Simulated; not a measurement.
# CH6ClGaSi: one molecule under many settings

Aim: run CH6ClGaSi under a spread of inputs, and see what each costs and gives.

Method: the settings change from run to run; program: unnamed code, Gaussian basis.

## Step 1: The geometry

The structure was relaxed beforehand with PBE0-D4 in a triple-zeta def2 set.

10 atoms, charge 0, spin multiplicity 1.

Atoms are counted from 1 here; the program's logs count them from 0.

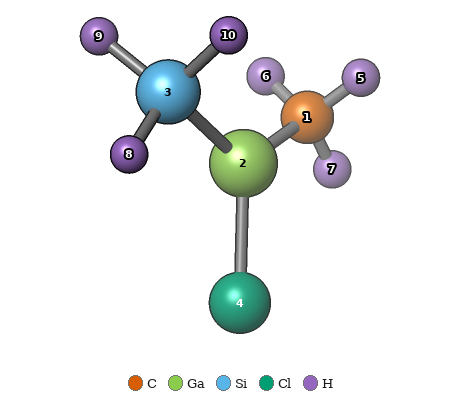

The geometry (carbon orange, gallium green, silicon blue, chlorine teal, hydrogen purple); atoms are numbered from 1 in the order of the file.

## Step 2: revPBE/aug-pcseg-2

This run has charge -1, multiplicity 2, relativity set to none, the search for lower states set to full.

in.yaml reads:

```yaml
crystal:
  periodic: [false, false, false]
  atoms:
    - {symbol: C, position_ang: [-0.936723, 1.572857, -0.768968]}
    - {symbol: Ga, position_ang: [-0.435141, -0.284737, -0.397066]}
    - {symbol: Si, position_ang: [1.255844, -1.210218, 1.048325]}
    - {symbol: Cl, position_ang: [-1.602155, -1.764733, -1.471944]}
    - {symbol: H, position_ang: [-0.084693, 2.113824, -1.188543]}
    - {symbol: H, position_ang: [-1.222112, 2.078123, 0.157094]}
    - {symbol: H, position_ang: [-1.768376, 1.614445, -1.471884]}
    - {symbol: H, position_ang: [1.266356, -2.694447, 1.000345]}
    - {symbol: H, position_ang: [1.012962, -0.772991, 2.451567]}
    - {symbol: H, position_ang: [2.597037, -0.703323, 0.643974]}
basis:
  gaussian: {orbitals: aug-pcseg-2}
total_charge: -1
magnetization: {spin_polarized: true, initial_magnetization: 1}
hamiltonian: {xc: {name: revPBE}, pseudopotentials: {relativity: none}}
scf: {lower_state_search: full}
```

The run is started by

```bash
$ dft run in.yaml --threads 4 --pin off --events-out ev --progress --plain --max-ram 10444MiB
```

The log of the run:

```text
Functional definition: revPBE
  name "revPBE"
  cite "Zhang & Yang, Phys. Rev. Lett. 80, 890 (1998) doi:10.1103/PhysRevLett.80.890"
  cite "Perdew, Burke & Ernzerhof, Phys. Rev. Lett. 77, 3865 (1996) doi:10.1103/PhysRevLett.77.3865"
  parameter kappa = 1.245
  parameter beta = 0.06672455060314922
  exchange = pbe_x(kappa = kappa, mu = beta*pi^2/3)
  correlation = pbe_c(beta = beta)
1671 factors; their error is unknown
mean field evaluation 1: about -73900.6432 eV, gradient 4.5e1 eV
mean field evaluation 2: about -73882.7988 eV, gradient 6.6e1 eV
mean field evaluation 4: about -73908.5435 eV, gradient 1.3e1 eV
mean field evaluation 8: about -73909.8560 eV, gradient 5.9e-1 eV
mean field evaluation 16: about -73909.8192 eV, gradient 3.8e-3 eV
mean field evaluation 32: about -73900.5983 eV, gradient 4.5e1 eV
mean field evaluation 64: about -73909.7672 eV, gradient 1.6e0 eV
mean field evaluation 96: about -73909.5797 eV, gradient 9.0e-1 eV
mean field evaluation 128: about -73909.7997 eV, gradient 1.8e0 eV
mean field evaluation 160: about -73909.8192 eV, gradient 1.5e-5 eV
mean field evaluation 192: about -73909.8192 eV, gradient 1.1e-4 eV
mean field -73909.81918462 eV, -2716.1357571601 hartree, gradient 6.6e-6 eV, S^2 0.752846; 14 other end points of the search recorded, 0 dependent functions left out
reference -73909.81930057 eV, -2716.1357614213 hartree; 38, 37 occupied and 305, 306 virtual orbitals, 1671 factors
Total energy: -73909.81930057 eV, -2716.1357614213 hartree
```

It took 51 s on 4 threads of INTEL XEON PLATINUM 8581C at 2.10GHz, shared host; peak memory 1.9 GiB.

⟨S²⟩ 0.753.

## Step 3: HSE06/def2-mTZVP

This run has charge +1, multiplicity 2, a point charge of 1.00 e beside it, high accuracy.

in.yaml, as its differences from that of step 2:

```diff
@@ -14,6 +14,7 @@
 basis:
-  gaussian: {orbitals: aug-pcseg-2}
-total_charge: -1
+  gaussian: {orbitals: def2-mTZVP, point_charges: [{charge: 1.00, position_ang: [5.457, -0.896, 0.966]}]}
+total_charge: 1
 magnetization: {spin_polarized: true, initial_magnetization: 1}
-hamiltonian: {xc: {name: revPBE}, pseudopotentials: {relativity: none}}
-scf: {lower_state_search: full}
+hamiltonian: {xc: {name: HSE06}}
+accuracy: high
+output: {forces: true}
```

The command is unchanged.

The log of the run:

```text
Functional definition: HSE06
  name "HSE06"
  cite "Heyd, Scuseria & Ernzerhof, J. Chem. Phys. 118, 8207 (2003) doi:10.1063/1.1564060"
  cite "Krukau, Vydrov, Izmaylov & Scuseria, J. Chem. Phys. 125, 224106 (2006) doi:10.1063/1.2404663"
  cite "Heyd & Scuseria, J. Chem. Phys. 120, 7274 (2004) doi:10.1063/1.1668634"
  cite "Ernzerhof & Perdew, J. Chem. Phys. 109, 3313 (1998) doi:10.1063/1.476928"
  cite "Perdew, Burke & Ernzerhof, Phys. Rev. Lett. 77, 3865 (1996) doi:10.1103/PhysRevLett.77.3865"
  parent pbe
  parameter a = 0.25
  parameter omega = 0.11/bohr
  # The whole range is PBE's own exchange, as in plane waves. The composition of these papers is wPBEh.
  exchange = pbe_x - a*pbe_x_sr(omega) + a*exact_x_sr(omega)
  correlation = pbe_c
2325 factors; integrals over basis functions are off by at most 9.5e-9 eV
130 factors; integrals over basis functions are off by at most 9.5e-10 eV
mean field evaluation 1: about -73876.3566 eV, gradient 4.9e1 eV
mean field evaluation 2: about -73847.9557 eV, gradient 7.5e1 eV
mean field evaluation 4: about -73886.1366 eV, gradient 1.3e1 eV
mean field evaluation 8: about -73887.2752 eV, gradient 3.5e-1 eV
mean field evaluation 16: about -73887.2741 eV, gradient 5.4e-4 eV
mean field evaluation 32: about -73887.2168 eV, gradient 2.8e0 eV
mean field -73887.27410520 eV, -2715.3072407729 hartree, gradient 6.1e-8 eV, S^2 0.757504; 2 other end points of the search recorded, 0 dependent functions left out
the calculation of the forces begins
reference -73887.27410977 eV, -2715.3072409410 hartree; 37, 36 occupied and 80, 81 virtual orbitals, 2325 factors
Total energy: -73887.27410977 eV, -2715.3072409410 hartree
Atom 0 at    -0.936723     1.572857    -0.768968 Å, force    -0.122068     1.745725    -0.073948 eV/Å
Atom 1 at    -0.435141    -0.284737    -0.397066 Å, force    -1.120376    -0.768455    -0.939109 eV/Å
Atom 2 at     1.255844    -1.210218     1.048325 Å, force     0.725384    -0.711429     1.214326 eV/Å
Atom 3 at    -1.602155    -1.764733    -1.471944 Å, force     0.450350     0.360163     0.410282 eV/Å
Atom 4 at    -0.084693     2.113824    -1.188543 Å, force     0.191418    -0.283439    -0.015532 eV/Å
Atom 5 at    -1.222112     2.078123     0.157094 Å, force     0.024770    -0.302752     0.206694 eV/Å
Atom 6 at    -1.768376     1.614445    -1.471884 Å, force    -0.054498    -0.486616    -0.056976 eV/Å
Atom 7 at     1.266356    -2.694447     1.000345 Å, force    -0.169098     0.078881    -0.301830 eV/Å
Atom 8 at     1.012962    -0.772991     2.451567 Å, force    -0.218668     0.216373    -0.215801 eV/Å
Atom 9 at     2.597037    -0.703323     0.643974 Å, force     0.005410     0.155026    -0.251498 eV/Å
Dipole moment:    -0.180303     0.543789     0.156623 e Å
```

It took 7 s on 4 threads of INTEL XEON PLATINUM 8581C at 2.10GHz, shared host; peak memory 0.85 GiB.

Largest force 1.752 eV/Å, ⟨S²⟩ 0.758.

## Step 4: BHLYP/6-31G

This run has atoms shaken by 0.08 Å, D3(BJ) dispersion.

in.yaml reads:

```yaml
crystal:
  periodic: [false, false, false]
  atoms:
    - {symbol: C, position_ang: [-0.874040, 1.555057, -0.771564]}
    - {symbol: Ga, position_ang: [-0.314635, -0.262246, -0.550745]}
    - {symbol: Si, position_ang: [1.282545, -1.275151, 0.971505]}
    - {symbol: Cl, position_ang: [-1.642119, -1.790255, -1.491789]}
    - {symbol: H, position_ang: [-0.075121, 1.935814, -1.078170]}
    - {symbol: H, position_ang: [-1.145022, 2.193506, 0.262018]}
    - {symbol: H, position_ang: [-1.763161, 1.616915, -1.449145]}
    - {symbol: H, position_ang: [1.241024, -2.692676, 0.966173]}
    - {symbol: H, position_ang: [0.962354, -0.677088, 2.423387]}
    - {symbol: H, position_ang: [2.619916, -0.708737, 0.596594]}
basis:
  gaussian: {orbitals: 6-31G}
hamiltonian: {xc: {name: BHLYP}, dispersion: d3bj}
output: {forces: true}
```

The command is unchanged.

The log of the run, shortened:

```text
Functional definition: BHLYP
  name "BHLYP"
  cite "Becke, J. Chem. Phys. 98, 1372 (1993) doi:10.1063/1.464304"
  cite "Becke, Phys. Rev. A 38, 3098 (1988) doi:10.1103/PhysRevA.38.3098"
  cite "Lee, Yang & Parr, Phys. Rev. B 37, 785 (1988) doi:10.1103/PhysRevB.37.785"
[...]
852 factors; integrals over basis functions are off by at most 2.9e-4 eV
[...]
mean field -73900.63871983 eV, -2715.7983813018 hartree, gradient 3.0e-5 eV, S^2 0.000000; 0 other end points of the search recorded, 0 dependent functions left out
[...]
reference -73900.63892228 eV, -2715.7983887416 hartree; 37, 37 occupied and 39, 39 virtual orbitals, 852 factors
Total energy: -73900.97791796 eV, -2715.8108466030 hartree
Atom 0 at    -0.874040     1.555057    -0.771564 Å, force    -8.178651    -1.493622     4.813760 eV/Å
Atom 1 at    -0.314635    -0.262246    -0.550745 Å, force    -0.416446    -0.782046     1.135756 eV/Å
Atom 2 at     1.282545    -1.275151     0.971505 Å, force    -0.194585     2.483745     0.938724 eV/Å
Atom 3 at    -1.642119    -1.790255    -1.491789 Å, force    -0.080543    -0.090905    -0.232255 eV/Å
Atom 4 at    -0.075121     1.935814    -1.078170 Å, force     6.631769     4.241424    -3.340688 eV/Å
Atom 5 at    -1.145022     2.193506     0.262018 Å, force     0.658325    -2.218065    -2.771389 eV/Å
Atom 6 at    -1.763161     1.616915    -1.449145 Å, force     1.196908     0.220900     0.604365 eV/Å
Atom 7 at     1.241024    -2.692676     0.966173 Å, force     0.064957    -1.427856     0.055509 eV/Å
Atom 8 at     0.962354    -0.677088     2.423387 Å, force     0.260007    -0.668538    -1.322390 eV/Å
Atom 9 at     2.619916    -0.708737     0.596594 Å, force     0.058260    -0.265036     0.118607 eV/Å
Dipole moment:     0.475176     0.560183     0.199060 e Å
```

Wall time 1.2 s (4 threads of INTEL XEON PLATINUM 8581C at 2.10GHz, shared host); peak memory 0.49 GiB.

Largest force 9.607 eV/Å, dipole 3.66 D.

## Step 5: BLYP/def2-mTZVP

Set apart from the defaults: density fitting with def2-universal-jkfit, the search for lower states set to light.

in.yaml reads:

```yaml
crystal:
  periodic: [false, false, false]
  atoms:
    - {symbol: C, position_ang: [-0.936723, 1.572857, -0.768968]}
    - {symbol: Ga, position_ang: [-0.435141, -0.284737, -0.397066]}
    - {symbol: Si, position_ang: [1.255844, -1.210218, 1.048325]}
    - {symbol: Cl, position_ang: [-1.602155, -1.764733, -1.471944]}
    - {symbol: H, position_ang: [-0.084693, 2.113824, -1.188543]}
    - {symbol: H, position_ang: [-1.222112, 2.078123, 0.157094]}
    - {symbol: H, position_ang: [-1.768376, 1.614445, -1.471884]}
    - {symbol: H, position_ang: [1.266356, -2.694447, 1.000345]}
    - {symbol: H, position_ang: [1.012962, -0.772991, 2.451567]}
    - {symbol: H, position_ang: [2.597037, -0.703323, 0.643974]}
basis:
  gaussian: {orbitals: def2-mTZVP, fitting: {mean_field: def2-universal-jkfit}}
hamiltonian: {xc: {name: BLYP}}
scf: {lower_state_search: light}
output: {forces: true}
```

Launched as before.

The log of the run, shortened:

```text
Functional definition: BLYP
  name "BLYP"
  cite "Becke, Phys. Rev. A 38, 3098 (1988) doi:10.1103/PhysRevA.38.3098"
  cite "Lee, Yang & Parr, Phys. Rev. B 37, 785 (1988) doi:10.1103/PhysRevB.37.785"
[...]
705 factors; integrals over basis functions are off by at most 6.3e-1 eV
[...]
mean field -73916.14682824 eV, -2716.3682937741 hartree, gradient 4.2e-5 eV, S^2 0.000000; 0 other end points of the search recorded, 0 dependent functions left out
[...]
reference -73916.14725092 eV, -2716.3683093074 hartree; 37, 37 occupied and 80, 80 virtual orbitals, 705 factors
Total energy: -73916.14725092 eV, -2716.3683093074 hartree
Atom 0 at    -0.936723     1.572857    -0.768968 Å, force    -0.085117     0.275103    -0.065134 eV/Å
Atom 1 at    -0.435141    -0.284737    -0.397066 Å, force     0.349286     0.065402     0.308604 eV/Å
Atom 2 at     1.255844    -1.210218     1.048325 Å, force     0.079189    -0.061130     0.066852 eV/Å
Atom 3 at    -1.602155    -1.764733    -1.471944 Å, force    -0.412762    -0.514914    -0.380029 eV/Å
Atom 4 at    -0.084693     2.113824    -1.188543 Å, force     0.129992     0.122754    -0.081103 eV/Å
Atom 5 at    -1.222112     2.078123     0.157094 Å, force    -0.061826     0.116942     0.145714 eV/Å
Atom 6 at    -1.768376     1.614445    -1.471884 Å, force    -0.138577     0.053573    -0.115306 eV/Å
Atom 7 at     1.266356    -2.694447     1.000345 Å, force     0.026621    -0.105147     0.019284 eV/Å
Atom 8 at     1.012962    -0.772991     2.451567 Å, force     0.002715     0.021272     0.112206 eV/Å
Atom 9 at     2.597037    -0.703323     0.643974 Å, force     0.110478     0.026145    -0.011088 eV/Å
Dipole moment:     0.200804     0.415567     0.190323 e Å
```

Wall time 0.7 s (4 threads of INTEL XEON PLATINUM 8581C at 2.10GHz, shared host); peak memory 0.49 GiB.

Largest force 0.762 eV/Å, dipole 2.40 D.

(Continued in part 2 of 2.)

Hardware used for the timed runs behind this: 4 threads of Intel Xeon Platinum 8581C. The machines were shared, and the program was a development build.
